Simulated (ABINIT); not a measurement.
# Quasiparticle gap of CaS (Oldhamite) in ABINIT, part 2 of 2

Wanted: ground state, empty states, screening and self-energy for CaS (Oldhamite).

ABINIT 10.8.3; LDA and many-body steps on it, plane waves. Known limits of the many-body steps: not at the basis limit; coarse k mesh.

So far. Step 2 (Ground state): The gap is indirect, with the least direct gap 0.82 eV higher. Step 3 (Bands along the symmetry lines): The gap is 2.141 eV, as in the run before at this level.

The database entry behind the starting cell differs from later determinations by our own check (0.1 to 0.3 % short, probably kX units), so it need not match the best structure at ambient conditions.

## (4) Empty states on the mesh, 4×4×4 mesh, 54 bands

Level of this step: DFT, LDA, plane waves, norm-conserving pseudopotentials (ABINIT).

The sums over transitions need many empty states on a uniform mesh; this step solves for them.

The input, run.abi:

```
acell 3*1.0 Angstrom
rprim 
  -0.000000000000 2.843000000000 2.843000000000
  2.843000000000 -0.000000000000 2.843000000000
  2.843000000000 2.843000000000 -0.000000000000
ntypat 2
znucl 20 16
natom 2
typat 1 2
xred 
  0.000000000000 0.000000000000 0.000000000000
  0.500000000000 0.500000000000 0.500000000000
pp_dirpath "pseudos"
pseudos "Ca.upf, S.upf"
ecut 30
ngkpt 4 4 4
nshiftk 1
shiftk 0 0 0
kptopt 1
chksymbreak 0
iscf -2
irdden 1
istwfk *1
nband 54
nbdbuf 4
tolwfr 1e-09
nstep 60
prtvol 0
indata_prefix "in"
outdata_prefix "out"
tmpdata_prefix "tmp"
```

Run with:

```console
OMP_NUM_THREADS=1 mpirun -n 4 abinit run.abi > log
```

Numbers of over 12 decimals in the logs are rounded to 6 here.

Output:

```text
.Version 10.8.3 of ABINIT. v10.8.2 released Aug 2026.

 Symmetries : space group Fm -3 m (#225); Bravais cF (face-center cubic)
[... echo of the input left out ...]
== DATASET  1 ==================================================================
-   mpi_nproc: 4, omp_nthreads: 1 (-1 if OMP is not activated)

--- !DatasetInfo
iteration_state: {dtset: 1, }
dimensions: {natom: 2, nkpt: 8, mband: 54, nsppol: 1, nspinor: 1, nspden: 1, mpw: 2468, }
cutoff_energies: {ecut:  30.0, pawecutdg:  -1.0, }
electrons: {nelect:   1.60000000E+01, charge:   0.00000000E+00, occopt:   1.00000000E+00, tsmear:   1.00000000E-02, }

 Real(R)+Recip(G) space primitive vectors, cartesian coordinates (Bohr,Bohr^-1):
 R(1)=  0.0000000  5.3724914  5.3724914  G(1)= -0.0930667  0.0930667  0.0930667
 R(2)=  5.3724914  0.0000000  5.3724914  G(2)=  0.0930667 -0.0930667  0.0930667
 R(3)=  5.3724914  5.3724914  0.0000000  G(3)=  0.0930667  0.0930667 -0.0930667
 Unit cell volume ucvol=  3.1013957E+02 bohr^3
 Angles (23,13,12)=  6.00000000E+01  6.00000000E+01  6.00000000E+01 degrees

 getcut: wavevector=  0.0000  0.0000  0.0000  ngfft=  40  40  40
         ecut(hartree)=     30.000   => boxcut(ratio)=   2.13522

--- Pseudopotential description ------------------------------------------------
- Ca Generated using ONCVPSP code by D. R. Hamann
- 20.00000  10.00000  180309                  znucl, zion, pspdat
12 -1012 2 -1 1724                            pspcod,pspxc,lmax,lloc,mmax
     nproj     2     2     2
  pspatm : epsatm=   12.51424511
         --- l  ekb(1:nproj) -->
             0   10.026170    0.975458
             1    2.942990    0.445396
             2   -3.490458   -1.115963
 pspatm: atomic psp has been read  and splines computed

- S Generated using ONCVPSP code by D. R. Hamann
- 16.00000   6.00000  180309                  znucl, zion, pspdat
12 -1012 2 -1 1132                            pspcod,pspxc,lmax,lloc,mmax
     nproj     2     2     2
  pspatm : epsatm=    8.64647033
         --- l  ekb(1:nproj) -->
[...]
pspatm: atomic psp has been read  and splines computed

--------------------------------------------------------------------------------

================================================================================
 prteigrs : about to open file out_EIG
 Non-SCF case, kpt    1 (  0.00000  0.00000  0.00000), residuals and eigenvalues=
  3.53E-10  2.93E-10  6.79E-10  9.02E-10  3.73E-10  1.17E-10  1.33E-10  9.46E-10
  7.86E-10  3.37E-10  5.72E-10  9.89E-10  4.95E-10  7.13E-10  4.79E-10  8.31E-11
  3.52E-10  2.40E-10  1.57E-10  4.27E-10  2.68E-10  8.28E-10  8.49E-10  2.43E-10
[...]
5.39E-10  5.10E-10  3.53E-07  7.52E-10  7.19E-09  1.94E-05
 -1.2798E+00 -5.8954E-01 -5.8954E-01 -5.8954E-01 -2.6881E-01  1.4713E-01
  1.4713E-01  1.4713E-01  2.9054E-01  2.9281E-01  2.9281E-01  2.9281E-01
[...]
1.7504E+00  1.7504E+00  1.7504E+00  1.7901E+00  1.7901E+00  1.7919E+00
 prteigrs : prtvol=0 or 1, do not print more k-points.

--- !ResultsGS
iteration_state: {dtset: 1, }
comment   : Summary of ground state results
lattice_vectors:
- [ -0.0000000,   5.3724914,   5.3724914, ]
- [  5.3724914,  -0.0000000,   5.3724914, ]
- [  5.3724914,   5.3724914,  -0.0000000, ]
lattice_lengths: [   7.59785,    7.59785,    7.59785, ]
lattice_angles: [ 60.000,  60.000,  60.000, ] # degrees, (23, 13, 12)
lattice_volume:   3.1013957E+02
convergence: {deltae:  0.000E+00, res2:  0.000E+00, residm:  9.973E-10, diffor:  0.000E+00, }
etotal    :  -4.98985198E+01
entropy   :   0.00000000E+00
fermie    :   1.47128913E-01
cartesian_stress_tensor: null
pressure_GPa: null
xred      :
- [  0.0000E+00,   0.0000E+00,   0.0000E+00, Ca]
- [  5.0000E-01,   5.0000E-01,   5.0000E-01,  S]
cartesian_forces: null
force_length_stats: {min: null, max: null, mean: null, }

 Integrated electronic density in atomic spheres:
 ------------------------------------------------
 Atom  Sphere_radius  Integrated_density
[...]
================================================================================

 ----iterations are completed or convergence reached----

 Mean square residual over all n,k,spin=   47.033E-11; max=  99.727E-11
 reduced coordinates (array xred) for    2 atoms
       0.000000000000      0.000000000000      0.000000000000
       0.500000000000      0.500000000000      0.500000000000

 cartesian coordinates (angstrom) at end:
    1      0.000000     0.000000     0.000000
    2      2.843000     2.843000     2.843000
 length scales=  1.889726125908  1.889726125908  1.889726125908 bohr
              =  1.000000000000  1.000000000000  1.000000000000 angstroms
 prteigrs : about to open file out_EIG
 Eigenvalues (hartree) for nkpt=   8  k points:
 kpt#   1, nband= 54, wtk=  0.01563, kpt=  0.0000  0.0000  0.0000 (reduced coord)
[...]
1.19877    1.19877    1.19877    1.52722    1.61540    1.61540    1.61540    1.63055
   1.63055    1.64242    1.64242    1.64242    1.66891    1.66891    1.66891    1.71485
   1.75040    1.75040    1.75040    1.79010    1.79010    1.79187
 prteigrs : prtvol=0 or 1, do not print more k-points.

== END DATASET(S) ==============================================================
================================================================================

 -outvars: echo values of variables after computation  --------
            nband          54
             nkpt           8
          spgroup         225
 [... the other variables as echoed above ...]

 Calculation completed.
```

Wall time 8 s (4 MPI ranks of Arm Neoverse V1, shared host); peak memory 0.26 GiB.

This step gave:

* gap: 2.141 eV
* k of the valence top: 0, 0, 0
* k of the conduction bottom: 0.5, 0.5, 0
* least direct gap: 2.965 eV
* k points computed: 8
* lowest point of the top converged band, above the valence top: 43.63 eV

On this mesh the gap is 2.141 eV.

## (5) Screening, 4×4×4 mesh, 50 bands, screening to 106.1 eV

The RPA dielectric matrix is built and inverted for each q.

This step: RPA screening on LDA, plane waves, norm-conserving pseudopotentials.

run.abi, as its differences from that of step 4:

```diff
@@ -20,10 +20,11 @@
 chksymbreak 0
-iscf -2
-irdden 1
 istwfk *1
-nband 54
-nbdbuf 4
-tolwfr 1e-09
-nstep 60
-prtvol 0
+occopt 1
+irdwfk 1
+optdriver 3
+nband 50
+ecuteps 3.9
+inclvkb 2
+awtr 1
+symchi 1
 indata_prefix "in"
```

Output:

```text
.Version 10.8.3 of ABINIT. v10.8.2 released Aug 2026.

 Symmetries : space group Fm -3 m (#225); Bravais cF (face-center cubic)
[... echo of the input left out ...]
== DATASET  1 ==================================================================
-   mpi_nproc: 4, omp_nthreads: 1 (-1 if OMP is not activated)

--- !DatasetInfo
iteration_state: {dtset: 1, }
dimensions: {natom: 2, nkpt: 8, mband: 50, nsppol: 1, nspinor: 1, nspden: 1, mpw: 2468, }
cutoff_energies: {ecut:  30.0, pawecutdg:  -1.0, }
electrons: {nelect:   1.60000000E+01, charge:   0.00000000E+00, occopt:   1.00000000E+00, tsmear:   1.00000000E-02, }

 SCREENING: Calculation of the susceptibility and dielectric matrices

 Based on a program developped by R.W. Godby, V. Olevano, G. Onida, and L. Reining.
 Incorporated in ABINIT by V. Olevano, G.-M. Rignanese, and M. Torrent.
.Using double precision arithmetic ; gwpc =  8

[... cell and pseudopotentials left out ...]
--------------------------------------------------------------------------------

 ==== K-mesh for the wavefunctions ====
 Number of points in the irreducible wedge :     8
[... list of points left out ...]
 Together with 48 symmetry operations and time-reversal symmetry
 yields    64 points in the full Brillouin Zone.

 ==== Q-mesh for the screening function ====
 Number of points in the irreducible wedge :     8
[... list of points left out ...]
 Together with 48 symmetry operations and time-reversal symmetry
 yields    64 points in the full Brillouin Zone.

 setmesh: FFT mesh size selected  =    25x   25x   25
          total number of points  =        15625

 vcoul_init : cutoff-mode = AUXILIARY_FUNCTION
 q-points for optical limit:   1
     1)      0.000010    0.000020    0.000030

- screening: taking advantage of time-reversal symmetry
- Maximum band index for partially occupied states nbvw = 8
- Remaining bands to be divided among processors   nbcw = 42
- Number of bands treated by each node ~10

 Number of electrons calculated from density =   16.0000; Expected =   16.0000
 average of density, n =  0.051590
 r_s =    1.6664
 omega_plasma =   21.9097 [eV]

 calculating chi0 at frequencies [eV] :
  1    0.000000E+00    0.000000E+00
  2    0.000000E+00    2.190973E+01

--------------------------------------------------------------------------------
  q-point number  1        q = ( 0.000000, 0.000000, 0.000000) [r.l.u.]
--------------------------------------------------------------------------------
[... chi0 elements left out ...]
 For q-point:  0.000010 0.000020 0.000030
  dielectric constant =   5.4367
  dielectric constant without local fields =   6.3400

  Average fulfillment of the sum rule on Im[epsilon] for q-point    1 :     57.97  [%]
[... wings left out ...]
  q-point number  2        q = ( 0.250000, 0.000000, 0.000000) [r.l.u.]
--------------------------------------------------------------------------------
[... chi0 elements left out ...]
  Average fulfillment of the sum rule on Im[epsilon] for q-point    2 :     71.66  [%]

 [... 6 further q-points ...]
```

Run time: 6.1 s. Hardware: 4 MPI ranks; peak memory 0.46 GiB; 24 s of CPU time.

Numbers from this step:

- ε∞ with local fields, on this mesh, along the program's q direction: 5.437
- the same without local fields: 6.34
- plasma frequency: 21.91 eV
- plane waves in the screening matrix: 113

Local fields lower ε∞ by 14 %. On a Γ-centred mesh this coarse the value itself is usually too large, while a short band sum pulls it down.

## (6) Self-energy, 4×4×4 mesh, 50 bands, screening to 106.1 eV

The self-energy is evaluated for the states that the input lists, and the levels follow from it, in one-shot runs by the linearised quasiparticle equation.

This step: G0W0 on LDA, plane waves, norm-conserving pseudopotentials.

run.abi, as its differences from that of step 5:

```diff
@@ -23,8 +23,17 @@
 irdwfk 1
-optdriver 3
+optdriver 4
 nband 50
+gwcalctyp 0
+ecutsigx 30
+symsigma 1
+nkptgw 2
+kptgw 
+  0.0000000000 0.0000000000 0.0000000000
+  0.5000000000 0.5000000000 0.0000000000
+bdgw 
+  6 12
+  7 10
 ecuteps 3.9
-inclvkb 2
-awtr 1
-symchi 1
+irdscr 1
+ppmodel 1
 indata_prefix "in"
```

Output:

```text
.Version 10.8.3 of ABINIT. v10.8.2 released Aug 2026.

 Symmetries : space group Fm -3 m (#225); Bravais cF (face-center cubic)
[... echo of the input left out ...]
== DATASET  1 ==================================================================
-   mpi_nproc: 4, omp_nthreads: 1 (-1 if OMP is not activated)

--- !DatasetInfo
iteration_state: {dtset: 1, }
dimensions: {natom: 2, nkpt: 8, mband: 50, nsppol: 1, nspinor: 1, nspden: 1, mpw: 2468, }
cutoff_energies: {ecut:  30.0, pawecutdg:  -1.0, }
electrons: {nelect:   1.60000000E+01, charge:   0.00000000E+00, occopt:   1.00000000E+00, tsmear:   1.00000000E-02, }

 SIGMA: Calculation of the GW corrections

 Based on a program developped by R.W. Godby, V. Olevano, G. Onida, and L. Reining.
 Incorporated in ABINIT by V. Olevano, G.-M. Rignanese, and M. Torrent.
.Using double precision arithmetic ; gwpc =  8

[... cell and pseudopotentials left out ...]
--------------------------------------------------------------------------------

 ==== K-mesh for the wavefunctions ====
 Number of points in the irreducible wedge :     8
[... list of points left out ...]
 Together with 48 symmetry operations and time-reversal symmetry
 yields    64 points in the full Brillouin Zone.

 ==== Q-mesh for screening function ====
 Number of points in the irreducible wedge :     8
[... list of points left out ...]
 Together with 48 symmetry operations and time-reversal symmetry
 yields    64 points in the full Brillouin Zone.

 vcoul_init : cutoff-mode = AUXILIARY_FUNCTION
 q-points for optical limit:   1
     1)      0.000010    0.000020    0.000030
 setmesh: FFT mesh size selected  =    40x   40x   40
          total number of points  =        64000

 Number of electrons calculated from density =   16.0000; Expected =   16.0000
 average of density, n =  0.051590
 r_s =    1.6664
 omega_plasma =   21.9097 [eV]

 === KS Band Gaps ===
  >>>> For spin  1
   Minimum direct gap =   2.9650 [eV], located at k-point      :   0.5000  0.5000  0.0000
   Fundamental gap    =   2.1409 [eV], Top of valence bands at :   0.0000  0.0000  0.0000
                                       Bottom of conduction at :   0.5000  0.5000  0.0000
 SIGMA fundamental parameters:
 PLASMON POLE MODEL  1
 number of plane-waves for SigmaX                 2421
 number of plane-waves for SigmaC and W            113
 number of plane-waves for wavefunctions          2421
 number of bands                                    50
 number of independent spin polarizations            1
 number of spinorial components                      1
 number of k-points in IBZ                           8
 number of q-points in IBZ                           8
 number of symmetry operations                      48
 number of k-points in BZ                           64
 number of q-points in BZ                           64
 number of frequencies for dSigma/dE                 9
 frequency step for dSigma/dE [eV]                0.25
 number of omega for Sigma on real axis              0
 max omega for Sigma on real axis  [eV]           0.00
 zcut for avoiding poles [eV]                     0.10

 EPSILON^-1 parameters (SCR file):
 dimension of the eps^-1 matrix on file            113
 dimension of the eps^-1 matrix used               113
 number of plane-waves for wavefunctions          2421
 number of bands                                    50
 number of q-points in IBZ                           8
 number of frequencies                               2
 number of real frequencies                          1
 number of imag frequencies                          1

 matrix elements of self-energy operator (all in [eV])

 Perturbative Calculation

--- !SelfEnergy_ee
iteration_state: {dtset: 1, }
kpoint     : [   0.000,    0.000,    0.000, ]
spin       : 1
KS_gap     :    3.902
QP_gap     :    5.452
Delta_QP_KS:    1.550
data: !SigmaeeData |
     Band     E0 <VxcDFT>   SigX SigC(E0)      Z dSigC/dE  Sig(E)    E-E0       E
        6   4.004 -13.024 -16.098   2.150   0.784  -0.276 -13.748  -0.725   3.279
        7   4.004 -13.024 -16.098   2.150   0.784  -0.276 -13.748  -0.725   3.279
        8   4.004 -13.024 -16.098   2.150   0.784  -0.276 -13.748  -0.725   3.279
        9   7.906  -9.868  -5.092  -3.765   0.816  -0.226  -9.043   0.825   8.731
       10   7.968 -12.379  -6.169  -4.041   0.809  -0.236 -10.623   1.756   9.724
       11   7.968 -12.379  -6.169  -4.041   0.809  -0.236 -10.623   1.756   9.724
       12   7.968 -12.380  -6.169  -4.041   0.809  -0.236 -10.623   1.756   9.724

--- !SelfEnergy_ee
iteration_state: {dtset: 1, }
kpoint     : [   0.500,    0.500,    0.000, ]
spin       : 1
KS_gap     :    2.965
QP_gap     :    5.033
Delta_QP_KS:    2.068
data: !SigmaeeData |
     Band     E0 <VxcDFT>   SigX SigC(E0)      Z dSigC/dE  Sig(E)    E-E0       E
        7   3.180 -12.597 -15.985   2.358   0.781  -0.280 -13.401  -0.804   2.376
        8   3.180 -12.597 -15.985   2.358   0.781  -0.280 -13.401  -0.804   2.376
        9   6.144 -10.499  -5.428  -3.526   0.818  -0.222  -9.235   1.264   7.409
       10   9.468 -15.088  -8.111  -4.144   0.804  -0.243 -12.810   2.279  11.747

== END DATASET(S) ==============================================================
================================================================================

 -outvars: echo values of variables after computation  --------
           etotal      0.0000000000E+00
            nband          50
             nkpt           8
          spgroup         225
 [... the other variables as echoed above ...]

 Calculation completed.
```

Run time: 3.6 s. Hardware: 4 MPI ranks; peak memory 0.46 GiB; 14 s of CPU time.

Numbers from this step:

* G0W0 gap on the points computed: 4.13 eV
* starting gap on the mesh: 2.141 eV
* k of the valence top: 0, 0, 0
* k of the conduction bottom: 0.5, 0.5, 0
* Z at the valence top: 0.784
* Z at the conduction bottom: 0.818
* least direct G0W0 gap on the computed points: 5.033 eV

The gap on the mesh goes from 2.14 eV to 4.13 eV, a correction of +1.99 eV.

Limits: finite bands, cutoff and mesh; coarse k mesh. v1 is the top filled band, c1 the lowest empty one. The levels before and after the correction (eV, zero at the valence-band top of each column):

```csv
,conduction bottom,valence top
Kohn-Sham,2.14,0.00
G0W0,4.13,0.00
```

```csv
,level,energy (eV)
Kohn-Sham,Γ v3-v1,0.000
Kohn-Sham,Γ c1,3.902
Kohn-Sham,Γ c2-c4,3.964
Kohn-Sham,(0.5 0.5 0) v2-v1,-0.824
Kohn-Sham,(0.5 0.5 0) c1,2.141
Kohn-Sham,(0.5 0.5 0) c2,5.464
G0W0,Γ v3-v1,0.000
G0W0,Γ c1,5.452
G0W0,Γ c2-c4,6.445
G0W0,(0.5 0.5 0) v2-v1,-0.903
G0W0,(0.5 0.5 0) c1,4.130
G0W0,(0.5 0.5 0) c2,8.468
```

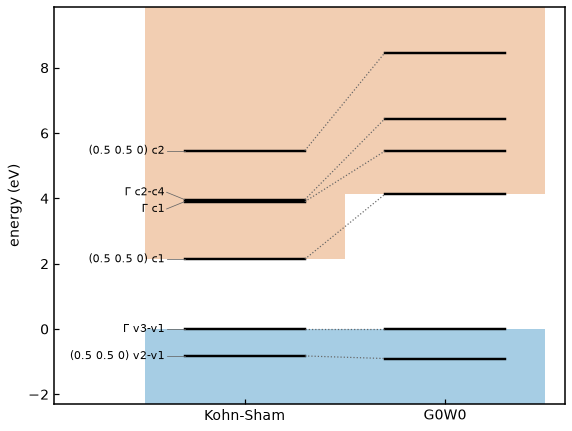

Levels before and after the correction. Shaded: valence and conduction bands.

## (7) Where the time went

Times are wall times on 4 MPI ranks of Arm Neoverse V1, shared host, good to a factor of about two.

```csv
step,time,share,memory (GiB)
ground state,6.6 s,18 %,0.28
bands along the symmetry lines,13 s,34 %,0.27
empty states on the mesh,8 s,22 %,0.26
screening,6.1 s,17 %,0.46
self-energy,3.6 s,10 %,0.46
```

## (8) Outcome

| Item | Value |
| --- | --- |
| LDA gap | 2.14 eV, indirect |
| G0W0 gap on the mesh | 4.13 eV |
| GW settings | 4×4×4 mesh, 50 bands, screening to 106.1 eV, Godby-Needs plasmon pole |
| known limits | not at the basis limit; coarse k mesh |

In words: G0W0 moves the gap on the mesh from 2.14 eV to 4.13 eV (+1.99 eV), with Z of 0.78 and 0.82 at the edges. Local fields lower the RPA ε∞ on this mesh from 6.34 to 5.44; a Γ-centred mesh this coarse tends to raise both, most where the direct gap is narrow, while a short band sum lowers them. Only 2 of the mesh's irreducible points were corrected, so a valley elsewhere could overtake. The dearest step here is «bands along the symmetry lines». Bands and cutoff are finite, so the gap is not at the basis limit. The miss can reach some tenths of an eV and take either sign; the mesh is an error of its own. In the G0W0 run levels were corrected at 2 k points alone, so a gap called «on the mesh» is the least over those, and an edge elsewhere would be missed. The 4×4×4 mesh is coarse for this cell, which bears on the long-range parts of exchange and screening.

[Paths, hosts, dates, memory and timing lines, banners, echoed tables and standing remarks are left out of the program output.]

[Logs are printed without paths, hosts, clocks, repeated set-up lines and the standing remarks that a program may print on its own settings, such as how far it seeks lower states.]

[Runs of the session that timed out or met a known fault of the program may be left out.]

[Hosts, paths, dates, database ids (printed as entryN), source tags and the programs' standing remarks are cut or masked in the printed files.]

[G0W0 gaps are taken among the corrected bands and points alone; a level outside them can change the order at an edge.]

[Where the unnamed code stands beside ABINIT at settings called matched, ABINIT's density can come from a denser mesh and the files from another edition; pairs whose starting gaps differed by over 0.03 eV were left out, so agreement reads better than it is.]
